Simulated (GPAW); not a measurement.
# PbI2 (P-3m1): ε∞ against the local-field cutoff

The size of the dielectric matrix of PbI2 (P-3m1) is raised step by step, on the same bands. x, y and z are the Cartesian axes of the input cell.

Cell: a, b, c = 4.555, 4.555, 6.977 Å (primitive vectors), 3 atoms.

Method: GPAW 26.7.0, PBE, RPA, k-mesh 9×9×5, Lorentzian half width 0.15 eV.

Launch of the response step: `OMP_NUM_THREADS=1 python df.py`. The series took 24.3 min in all, its band step included, on 1 thread of Arm Neoverse V1, with other jobs on the host.

```
cutoff (eV)  time of the step (s)  ε∞ along x
         10                    60      7.2563
         20                    61      6.4603
         40                    67      6.3766
         60                    67      6.2473
        100                   105      6.2144
        150                   226           ?
```

The number of plane waves grows as cutoff^(3/2); a common extrapolation takes the result as linear in its inverse.

Working, on the rows shown:

| x = cutoff^(−3/2) (eV^−3/2) | y = ε∞ |
| --- | --- |
| 0.0316228 | 7.2563 |
| 0.0111803 | 6.4603 |
| 0.00395285 | 6.3766 |
| 0.00215166 | 6.2473 |
| 0.001 | 6.2144 |

Means: x̄ = 0.0099815, ȳ = 6.511. Σ(x − x̄)(y − ȳ) = 0.02161, Σ(x − x̄)² = 0.0006481. Slope = 0.02161 / 0.0006481 = 33.34; intercept = ȳ − slope · x̄ = 6.1782. The line misses the rows shown by at most 0.091.

Question: What does the fit predict for the withheld row, and how well does it do?

Answer: At x = 0.00054433 the line gives y = 6.1963. The run gave 6.2118, so the extrapolation is off by 0.015, 1.5 % of the range in the table.

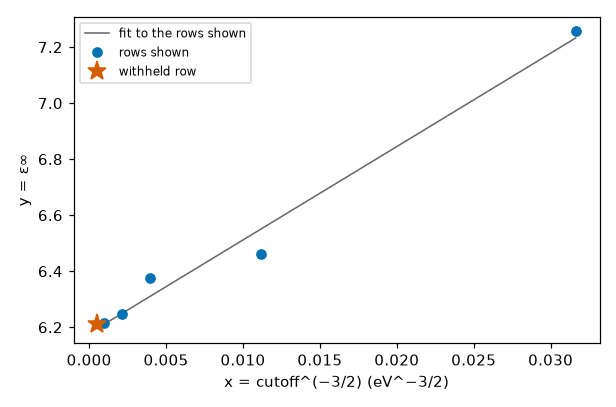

Refitted with all rows, the slope is 33.17 and the intercept 6.1822. The line reaches 6.182 at infinite cutoff, 0.5 % from the last run, while the last two runs differ by 0.04 %. ε∞ moves in steps as shells of reciprocal vectors enter, so the limit is good only to about the larger of these. Excitons are left out. The values come from a sum over the points of one k-mesh and carry its error, which grows as the direct gap shrinks. Spin-orbit coupling is left out.

[Logs are printed without paths, hosts, clocks, repeated set-up lines and the standing remarks that a program may print on its own settings, such as how far it seeks lower states.]
